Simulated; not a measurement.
# MgS (F-43m): H_i (4-fold void), q = +1, part 2 of 2

How does the lattice of MgS (F-43m) respond to H_i (4-fold void) at charge +1, and which states lie at the filling edge? The model is a cell of 54 host atoms with 1 H put in.

Plane-wave PAW DFT, PBEsol; relaxation and single points of a defect supercell at fixed charge in a uniform background.

So far: Set-up; Relaxation, PBEsol.

## (2) Relaxation, PBEsol (continued)

Level of this step: plane-wave PAW DFT, PBEsol; relaxation of all atoms of a defect supercell at fixed charge in a uniform background.

Step by step:

```tsv
step	energy less that of the first step (eV)	largest force component (eV/Å)
1	0.0000	0.4126
2	-0.2782	0.4728
3	-0.5187	0.9733
4	-0.8483	1.5997
5	-1.1549	1.9878
6	-1.5385	2.3104
7	-2.3536	2.1093
8	-2.4781	4.1975
9	-2.8357	0.3860
10	-2.8786	0.4085
11	-2.9102	0.3644
12	-2.9432	0.1852
13	-2.9677	0.0427
14	-2.9782	0.0251
15	-2.9751	0.2194
16	-2.9797	0.0084
17	-2.9797	0.0331
18	-2.9799	0.0068
19	-2.9799	0.0124
20	-2.9800	0.0024
```

Relaxation steps 15, 17, 19 were tried and not accepted.

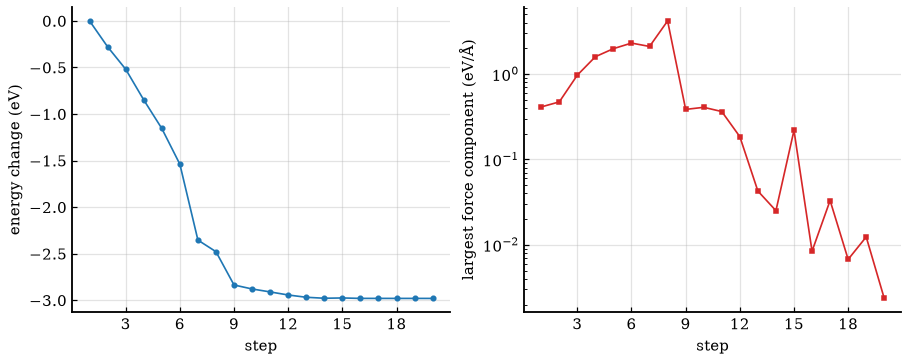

Energy and largest force along the relaxation.

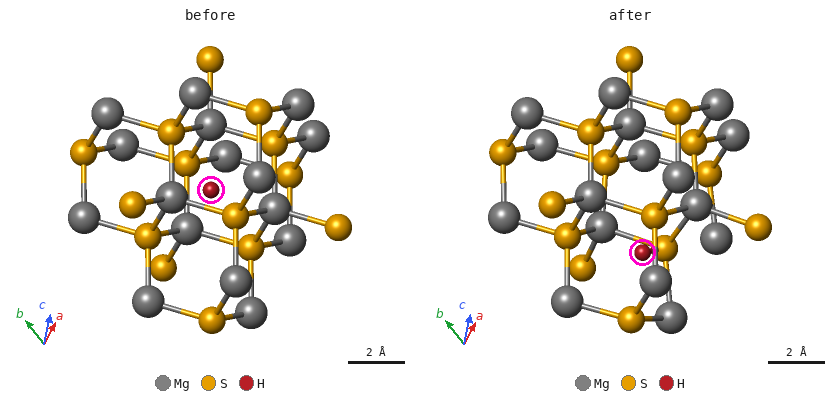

Before and after: the atoms that start within 5 Å of the centre. H55, which moves most, is ringed if it is among them.

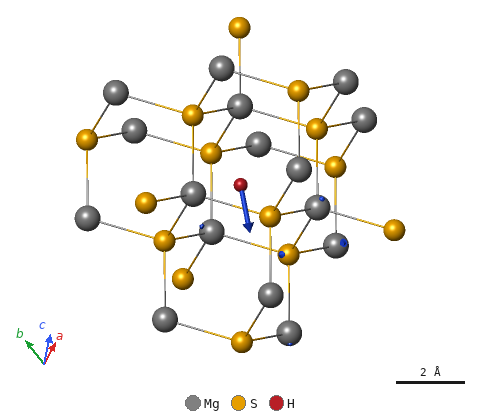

Displacements in the relaxation from the typed sites near the centre, scaled, the mean shift taken out; the longest in the cell stands for 2.27 Å.

The atoms that moved most (Å, from the sites as typed, ahead of the random displacement, the mean shift of all atoms taken out):

```tsv
atom	dx	dy	dz	length
H55	-1.799	-0.973	-0.975	2.266
Mg41	-0.224	0.275	0.275	0.449
S24	0.235	-0.184	-0.183	0.350
Mg19	0.131	0.154	-0.080	0.218
Mg29	0.132	-0.080	0.154	0.218
Mg23	-0.102	-0.080	-0.080	0.153
S42	0.069	0.026	0.026	0.079
Mg45	0.046	0.008	0.053	0.071
```

The largest force component ends at 0.0024 eV/Å, within the tolerance of 0.01 eV/Å. The energy fell by 2.98 eV, counted from the randomly displaced start.

Neighbours of H55 at the end:

```tsv
atom	distance (Å)
S24	1.370
Mg19	2.643
Mg23	2.646
Mg29	2.646
S2	2.769
S6	2.771
S12	2.772
Mg1	3.324
Mg7	3.324
Mg11	3.326
```

Among the atoms that came to bonding distance: S24–H55 1.37 Å (from 2.83).

## (3) Single point on the relaxed structure

The relaxed structure is kept and the sampling changed to a 2×2×2 shifted mesh. This run also reports how far each state near the gap is spread.

The sampling is now a 2×2×2 shifted mesh.

File qp1.point/input.yaml:

```yaml
crystal:
  checkpoint: "../qp1.relax_smeared.run"
  host: checkpoint
total_charge: 1
basis:
  ecutwfc: 340
  xc_grid: 2
hamiltonian:
  xc: pbesol
kpoints:
  mp_grid: { grid: [2, 2, 2], shift: [0.5, 0.5, 0.5] }
scf:
  occupations: { method: fermi_dirac, width: 0.01 }
  max_iter: 100
output:
  forces: true
  eigenvalues: true
  charged_corrections:
    epsilon: 4.14
    static_epsilon: 6.69
    defect_position: [0.25, 0.25, 0.916667]
  eigenstates: { localisation: true }
  populations: true
  band_densities: [{ bands: [v1, v1] }, { bands: [c1, c1] }]
  write_density: true
  write_potential: true
  volumetric_format: npy
  elf: true
checkpoint:
  read: "../qp1.relax_smeared.run"
  write: "../qp1.point.run"
  compress: false
  write_wavefunctions: false
  write_every: 100000
```

The run is started by

```bash
> dft run input.yaml --threads 4 --pin off --max-ram 7536MiB --backend cpu --events-out ev --progress --plain --runs-dir out
```

Numbers of over 12 decimals in the logs are rounded to 6 here.

The program printed:

```text
[...]
crystal.checkpoint: the structure is that of <dir>, a `relax` run, at its step 20: its result, under pbesol at a charge of 1 e; 55 atoms read, 0 with a starting moment; crystal.structure_sha256 for this input is
[...]
Crystal: 55 atoms, lattice volume = 1218.435 Å³
Basis set: ecut = 340 eV, 17261 PW (Γ), exchange–correlation on 150×150×150 points (8 copies of the dense FFT grid, shifted against one another)
Bands: 271, of which v1, the nominal top of the filled ones, is band 216 counted from 1 (215 counted from 0)
Symmetry: 1 space group operations
[...]
k-points: 4 of 8 (time reversal used)
[...]
iter 1 solved again at ethr=2.22e-5 eV; its pass at ethr=3.10e-3 eV (dr2=9.58e-2 eV) is discarded
[...]
SCF iter   6: F=-75612.918495 eV  HF=-75612.918495 eV  |F-HF|=6.22e-8  |Δ(HF+E_count)|=   4.04e-6  Δρ=2.37e-6  dr2=7.56e-8  ethr=2.31e-11  ⟨swp⟩=15.8  Hψ=9358  notcnv=0
SCF 1 converged in 6 iterations: F = -75612.918495 eV  dr2 = 7.56e-8
[...]
SCF converged after 6 iterations
Free energy (F): -75612.918495 eV
[...]
Internal energy: -75612.918495 eV  (E = F + TS)
E sigma→0 (E₀):  -75612.918495 eV
Fermi energy:    4.902762 eV
[...]
--- Forces (eV/Å), atoms counted from 1 ---
  atom   1  Mg    -0.00004254     0.00001425     0.00290514
  atom   2  S      0.00829817    -0.03078176    -0.00845314
  [... 4 atoms left out ...]
  atom   7  Mg    -0.00281907     0.00022006    -0.00058228
  [... 4 atoms left out ...]
  atom  12  S      0.00869487    -0.00859868    -0.03064174
  [... 6 atoms left out ...]
  atom  19  Mg    -0.01509062    -0.00103727     0.01509995
  atom  20  S      0.01421933    -0.00424263     0.00430635
  [... 3 atoms left out ...]
  atom  24  S     -0.16423994     0.16359209     0.16334760
  atom  25  Mg    -0.00588941    -0.00117206    -0.00166379
  [... 3 atoms left out ...]
  atom  29  Mg    -0.01534029     0.01551598    -0.00093615
  atom  30  S      0.01366838     0.00342793    -0.00441748
  [... 24 atoms left out ...]
  atom  55  H      0.08324402    -0.08413460    -0.08379693
  max |Σ_I F_I| component: 3.14e-5 eV/Å
--- Charged-cell corrections in eV (Makov–Payne, q = +1.000 e, ε = 4.140 of the electrons, 6.690 with the ions) ---
[...]
E_corr1          = +0.470284  (monopole, q²α_M/2εL)
  F Makov-Payne    = n/a  (the rows are of the electrons' constant alone; dft place-levels tells what screens the charge)
[...]
--- Band table (eV) ---
[...]
[... further k-points left out ...]
--- Löwdin populations: 55 sites ---
  site symbol       q [e]
     0     Mg      8.5898
     1      S      7.2705
  [... 4 atoms left out ...]
     6     Mg      8.5898
  [... 4 atoms left out ...]
    11      S      7.2706
  [... 6 atoms left out ...]
    18     Mg      8.5866
    19      S      7.2726
  [... 3 atoms left out ...]
    23      S      6.7732
    24     Mg      8.5883
  [... 3 atoms left out ...]
    28     Mg      8.5866
    29      S      7.2726
  [... 24 atoms left out ...]
    54      H      0.8584
  spilling = 0.007779 (of n_electrons = 432.000000)
--- Band densities, each state counted as filled ---
  window                                       electrons  max residual (eV)  cut levels
  bands: [v1, v1]                               2.000000             2.2e-9           0
  bands: [c1, c1]                               2.000000             2.6e-4           0
```

The job ended after 26 s (4 threads of Intel Xeon 6975P-C (Granite Rapids), shared host; peak memory 4.4 GiB; 97 s of CPU time).

Under PBEsol at a 2×2×2 shifted mesh the largest force component on this structure is 0.16 eV/Å, so it isn't at rest in these settings.

From eigenstates.tsv, first k-point; energies on the run's zero. The participation number counts the atoms that a state is spread over, of 55; bands count from 0.

```tsv
spin	band	energy (eV)	occupation	participation	largest share on	share
both	210	2.894	2.00	25.9	S34	0.09
both	211	2.899	2.00	28.9	S46	0.06
both	212	2.960	2.00	32.7	S38	0.05
both	213	2.964	2.00	32.1	S8	0.05
both	214	3.119	2.00	28.5	S8	0.06
both	215	3.121	2.00	27.5	S26	0.06
both	216	6.679	0.00	24.9	Mg41	0.12
both	217	7.022	0.00	16.5	Mg41	0.15
both	218	7.397	0.00	44.4	Mg41	0.07
both	219	7.449	0.00	49.6	Mg29	0.03
both	220	7.480	0.00	51.2	Mg33	0.03
```

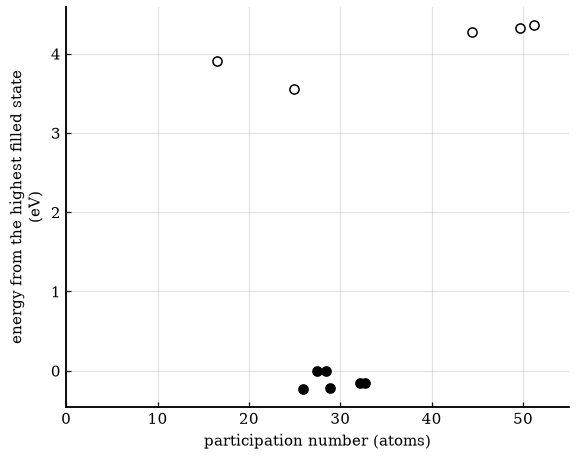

States next to the filling edge at the first k-point: energy against spread. Filled marks are occupied, open marks empty.

Under PBEsol at the first k-point of a 2×2×2 shifted mesh, the highest filled state is spread over 27 of 55 atoms, and the lowest empty one, 3.56 eV above it, is spread over 25 of 55 atoms.

Valence electrons by atom (Löwdin), nearest atoms first, with the excess over far atoms of the same element, which can also hold differences between inequivalent host sites (the log counts sites from 0):

```tsv
atom	distance from the centre (Å)	electrons	excess
H55	2.27	0.858	-
Mg7	2.46	8.590	0.000
Mg25	2.50	8.588	-0.001
Mg19	2.51	8.587	-0.003
Mg29	2.52	8.587	-0.003
S24	2.60	6.773	-0.500
S2	2.81	7.270	-0.002
S12	2.81	7.271	-0.002
```

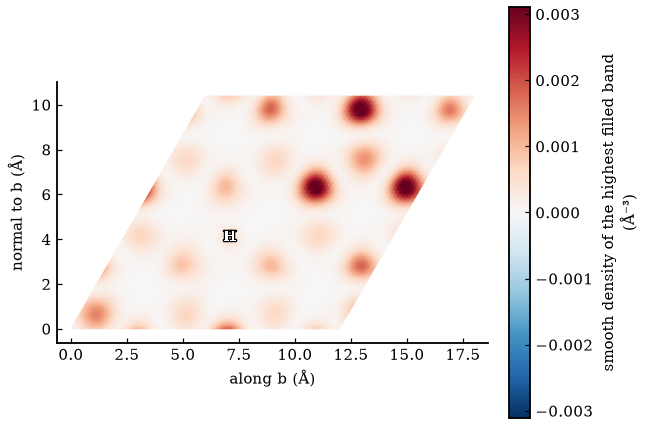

Smooth density of the highest filled band in the bc plane at fractional x = 0.250, through the centre, with atoms of H within 0.45 Å of it.

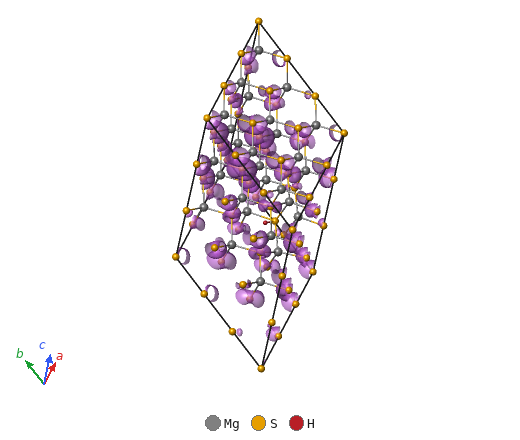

Surface of smooth density of the highest filled band = 0.0069 Å⁻³, which holds about 50 % of the integral of its size. Bonds to atoms that aren't drawn are left out. H lies hidden behind other atoms in this view.

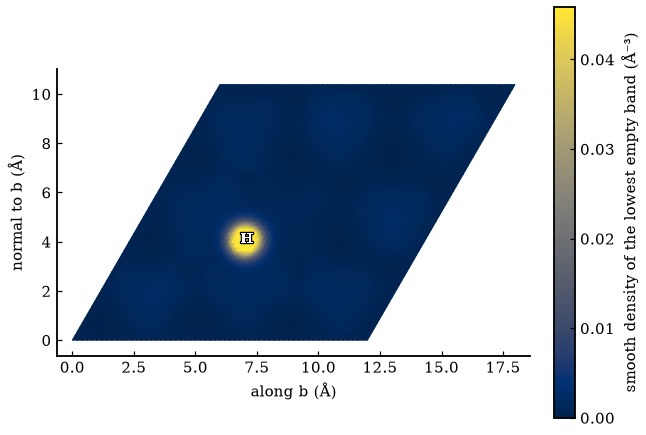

Smooth density of the lowest empty band in the bc plane at fractional x = 0.250, through the centre, with atoms of H within 0.45 Å of it.

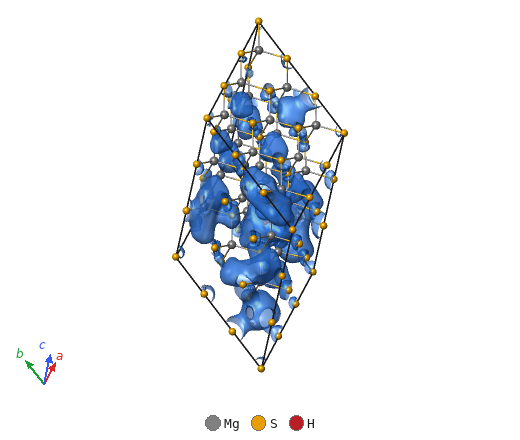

Surface of smooth density of the lowest empty band = 0.0015 Å⁻³, which holds about 70 % of the integral of its size. Bonds to atoms that aren't drawn are left out. H lies hidden behind other atoms in this view.

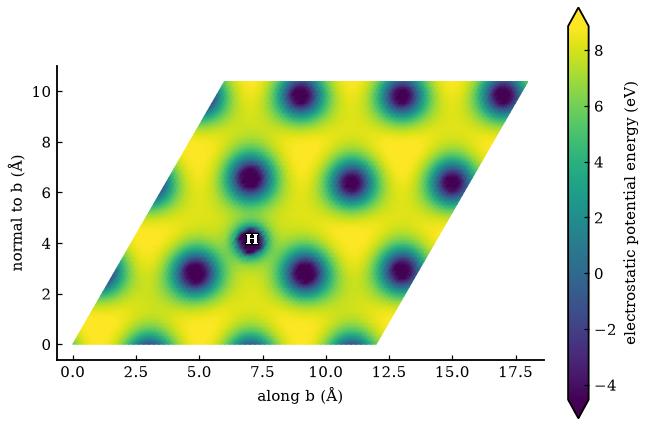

Electrostatic potential energy in the bc plane at fractional x = 0.250, through the centre, with atoms of H within 0.45 Å of it. With pseudopotentials it is smooth inside the atoms' cores, unlike the true potential.

From the caveats of place-levels on the PBEsol run of this state at a 2×2×2 shifted mesh, each cut to its opening words:

- charge +1: it parts from the run at its places by a charge that spreads by about 3.4 Å along one vector (1.7 Å or more is wide), by its potential at epsilon 4.14, taken [...]
- charge +1: the far atoms show a dipole or second moment of the defect's charge, for which the correction takes or leaves out 0.192 eV: further moments aren't read, and [...]
- charge +1: its displacements don't fall off away from the defect: farther atoms stand 0.02 Å off the host's places

## (4) Results

```
charge                                                                 : +1
total moment                                                           : none, the run has no spin polarisation
energy gained in the first finished relaxation of this state as set up : 2.98 eV, from the start as set up
largest displacement from the places given at the start                : 2.27 Å
neighbours of H55                                                      : S 1.37, Mg 2.64, Mg 2.65, Mg 2.65, S 2.77, S 2.77, S 2.77 Å
highest filled state at the first k-point                              : spread over 27 of 55 atoms
lowest empty state at the first k-point                                : 3.56 eV above it, spread over 25 of 55 atoms
```

What this shows: At charge +1 the cell relaxes by 2.98 eV from its start (a figure that depends in part on that start) in its first finished relaxation; after the last one (PBEsol) atoms stand up to 2.27 Å from the places given at the start; at the first k-point the highest filled state is spread over 27 of 55 atoms and the lowest empty one lies 3.56 eV above it. place-levels (PBEsol) holds charge +1 at 0 μB. The energy fell by 2.980 eV from the randomly displaced start; against the sites as typed, H55 ends farthest off, by 2.27 Å, once the mean shift is taken out. H55 ends 2.27 Å from where it was put, so the defect's name tells the start alone. Against a neutral run at the same places, place-levels reads the difference in charge as wide (3.37 Å where it is widest against the cell, wide from 1.70 Å); the carrier so read can be that of either run. Limits: PBEsol makes the gap too small and tends to spread out bound carriers; force components of up to 0.16 eV/Å remain in a run at the final settings.

[Logs are printed without paths, hosts, clocks, repeated set-up lines and the standing remarks that a program may print on its own settings, such as how far it seeks lower states.]

[Hosts, paths, dates, database ids (printed as entryN), source tags and the programs' standing remarks are cut or masked in the printed files.]

[A defect's name tells the site on which it was built; relaxed atoms can leave that site.]

[For some hosts the program warned that the k-mesh of the response run may be too coarse for force constants and the static dielectric constant; such warnings are not shown here.]
